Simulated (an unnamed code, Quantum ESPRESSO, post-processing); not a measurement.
# Mo(110), 5 layers: vacuum level and surface dipole, part 2 of 2

Wanted: work functions and the surface dipole of Mo(110), 5 layers at several levels, with their cost.

Quantum ESPRESSO 7.5; plane-wave DFT, PBE, GBRV ultrasoft pseudopotentials; cross-check by the unnamed code with PAW datasets.

So far. Step 10 (Potential by pp.x): The upper face goes from 4.558 eV (PBE, GBRV) to 4.836 eV, a change of +0.278 eV. Step 13 (Electrostatic potential): The upper face goes from 4.558 eV (PBE, GBRV) to 4.580 eV, a change of +0.022 eV.

### 14. The same in the unnamed code

As a check, the same structure is run in the unnamed code.

Level of this step: plane-wave DFT, PBE, unnamed-code PAW (unnamed code).

Input file input.yaml:

```yaml
crystal:
  lattice:
    - [2.2273863607, -1.575, 0.0]
    - [2.2273863607, 1.575, 0.0]
    - [0.0, 0.0, 24.909545443]
  atoms:
    - { symbol: Mo, position: [0.0, 0.0, 0.3234009081] }
    - { symbol: Mo, position: [0.5, 0.5, 0.4093218881] }
    - { symbol: Mo, position: [0.0, 0.0, 0.5] }
    - { symbol: Mo, position: [0.5, 0.5, 0.5906781119] }
    - { symbol: Mo, position: [0.0, 0.0, 0.6765990919] }
kpoints:
  mp_grid: { grid: [10, 10, 1] }
hamiltonian:
  xc: pbe
scf:
  occupations: { method: fermi_dirac, width: 0.1 }
  convergence: { dr2_threshold: 1.0e-08 }
efield:
  axis: 3
  dipole_correction: true
  ramp_position: 0.97
  ramp_width: 0.04
output:
  write_potential: true
  write_density: true
  volumetric_format: npy
```

Started as:

```console
$ dft run input.yaml --threads 4 --pin off --max-ram 8192MiB --backend cpu --events-out ev --progress --plain --runs-dir out
```

It took 7.8 s on 4 threads of Arm Neoverse V2, shared host; peak memory 0.62 GiB.

Read from the output:

* free energy: -24777.6914 eV
* energy at zero smearing: -24777.6166 eV
* smearing term TS: 0.1496 eV
* Fermi energy: 7.023 eV
* symmetry operations: 4
* work function of the upper face: 4.539 eV
* work function of the lower face: 4.539 eV
* dipole along the normal: 4.18e-6 e·Å

The potential energy (planar mean) oscillates, so the rows of the table below give means over windows of 2.21 Å about each position, cut where the curve ends. Its maxima inside the range that stand out by 2 % of the span (Å: eV): 9.1: -3.06, 11.3: -2.03, 13.6: -2.03, 15.8: -3.06. Its minima: 8.0: -23.4, 10.2: -23.7, 12.5: -23.7, 14.7: -23.7, 16.9: -23.4.

Electrostatic potential energy of an electron, with the sawtooth; zero at the Fermi level. Table of potential energy by z; means over each step:

```csv
z (Å),planar mean (eV),running mean (eV)
1.10,4.54,4.54
3.31,4.54,4.53
5.53,4.12,3.45
7.73,-11.8,-9.98
9.95,-13.2,-13.2
12.16,-12.8,-12.7
14.37,-12.9,-12.9
16.57,-13.0,-12.5
18.79,2.81,1.00
21.00,4.53,4.51
23.21,4.54,4.54
```

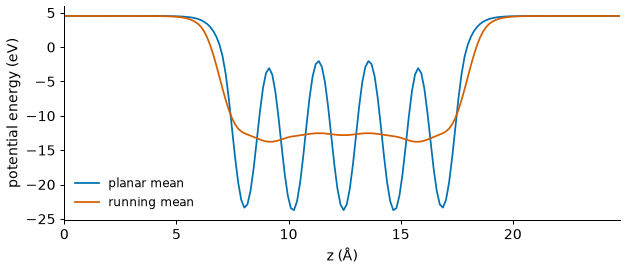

Potential energy, plotted against z.

The valence density oscillates, so the rows of the table below give means over windows of 2.21 Å about each position, cut where the curve ends. Its maxima inside the range that stand out by 2 % of the span (Å: e/Å³): 8.0: 1.61, 10.2: 1.60, 12.5: 1.61, 14.7: 1.60, 16.9: 1.61. Its minima: 9.1: 0.360, 11.3: 0.310, 13.6: 0.310, 15.8: 0.360.

Mean over planes. Table of valence density by z; means over each step:

```csv
z (Å),valence density (e/Å³)
3.31,6.7e-5
5.53,0.0125
7.73,0.838
9.95,0.912
12.16,0.894
14.37,0.895
16.57,0.908
18.79,0.0548
21.00,2.9e-4
23.21,0
```

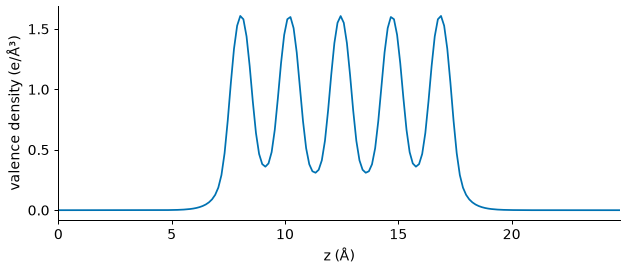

Valence density against z.

The unnamed code gives 4.539 eV against 4.558 eV.

### 15. All levels side by side

All levels:

```csv
level,upper face (eV),lower face (eV),dipole (e Å),CPU time (s)
"QE PBE GBRV, periodic",4.558,4.558,-,-
"QE PBE GBRV, ESM bc1",4.557,4.557,-,-
"QE LDA GBRV ultrasoft, periodic",4.835,4.836,-,-
"QE PW91 GBRV ultrasoft, periodic",4.58,4.58,-,-
"unnamed-code PBE PAW, sawtooth",4.539,4.539,4.18e-6,28.89
```

The times are CPU seconds on a shared host.

### 16. SCF with pw.x, with K_POINTS = [3, 3, 1]

How much does a setting matter? One run is repeated with a change.

Level of this step: plane-wave DFT, PBE, GBRV ultrasoft pseudopotentials (Quantum ESPRESSO 7.5).

Input file esm.w0.in:

```
&control
  prefix = 'esm.w0'
  outdir = './out'
  pseudo_dir = './pseudo'
  calculation = 'scf'
  tprnfor = .true.
/
&system
  ibrav = 0
  nat = 5
  ntyp = 1
  ecutwfc = 40
  ecutrho = 200
  occupations = 'smearing'
  smearing = 'mv'
  degauss = 0.02
  assume_isolated = 'esm'
  esm_bc = 'bc1'
/
&electrons
  conv_thr = 1e-07
  mixing_beta = 0.4
  electron_maxstep = 120
  mixing_mode = 'local-TF'
/
ATOMIC_SPECIES
  Mo  95.9500  mo_pbe_v1.uspp.F.UPF
CELL_PARAMETERS angstrom
  2.22738636073762 -1.57500000000000 0.00000000000000
  2.22738636073762 1.57500000000000 0.00000000000000
  0.00000000000000 0.00000000000000 24.90954544295050
ATOMIC_POSITIONS crystal
  Mo  0.000000000000 0.000000000000 -0.176599091900
  Mo  0.500000000000 0.500000000000 -0.090678111900
  Mo  0.000000000000 0.000000000000 0.000000000000
  Mo  0.500000000000 0.500000000000 0.090678111900
  Mo  0.000000000000 0.000000000000 0.176599091900
K_POINTS automatic
  3 3 1 0 0 0
```

Started as:

```console
$ OMP_NUM_THREADS=1 mpirun -n 4 pw.x -nk 1 -in esm.w0.in > esm.w0.out
```

The changed values were drawn from a wide range, not chosen for quality; the comparison shows what they did here together.

Beside the run it was changed from:

```csv
quantity,this run,unchanged run,difference
"vacuum line at the upper end of the cell, over the Fermi level (eV)",4.848,4.557,0.29
"vacuum line at the lower end of the cell, over the Fermi level (eV)",4.848,4.557,0.29
free energy (eV),-9475.571,-9476.535,0.96
SCF iterations,20,29,
```

The free energy moves by +1.9e+02 meV an atom.

Levels move by up to 290 meV, so the change matters at the level of the results.

### 17. Worked from the printed numbers

In the first self-consistent run, on its own zero, the Fermi level is 7.141 eV and the upper vacuum level 11.699 eV: φ = 11.699 − (7.141) = 4.558 eV.

### 18. What came out

```json
{"work function of the upper face, PBE, GBRV": "4.56 eV", "work function of the lower face, PBE, GBRV": "4.56 eV", "upper face by ESM": "4.56 eV", "upper face by the unnamed code": "4.54 eV"}
```

In words: At the first level (PBE, GBRV ultrasoft) the work function comes to 4.56 eV on both faces. ESM differs from the periodic treatment by -0 meV on the upper face and -0 meV on the lower. Over the levels tried the upper face spans 4.54 eV (unnamed-code PBE PAW, sawtooth) to 4.84 eV (QE LDA GBRV ultrasoft, periodic). Quantum ESPRESSO and the unnamed code give 4.56 and 4.54 eV for the upper face, which agree. The unnamed code ran with Fermi-Dirac smearing of 0.1 eV against cold smearing of 0.02 Ry, which alone can move a level by some tens of meV. With 10×10 points and so few layers the values hold to some 0.05 to 0.1 eV. The slab is cut at a tabulated measured bulk lattice constant, given to two decimals.

Computed beside measured:

```
                             quantity  measured      QE PBE GBRV  QE PBE GBRV, ESM bc1      QE LDA GBRV     QE PW91 GBRV  unnamed PBE PAW
work function (clean (110) face) (eV)      4.95  4.56 (-0.39 eV)       4.56 (-0.39 eV)  4.84 (-0.11 eV)  4.58 (-0.37 eV)  4.54 (-0.41 eV)
```

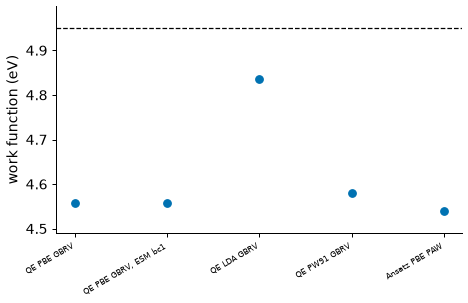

The work function by level; the dashed line is the measured value.

Measured values from arxiv:1902.07811 (2019).

Verdict: For the work function, of the levels listed nearest comes QE LDA GBRV (-0.11 eV, good agreement) and farthest unnamed-code PBE PAW (-0.41 eV, a clear miss). The grades are ours: good and fair within 3 and 7 % for the work function. Other measurements of the same face can differ from the value quoted by 0.1 to 0.2 eV.

[Logs are printed without paths, hosts, clocks, repeated set-up lines and the standing remarks that a program may print on its own settings, such as how far it seeks lower states.]

[Hosts, paths, dates, database ids (printed as entryN), source tags and the programs' standing remarks are cut or masked in the printed files.]

[Maps of the electrostatic potential energy from the unnamed code leave out the sawtooth potential of an applied field or a dipole correction, so their vacuum need not be flat; planar profiles and work functions include it.]
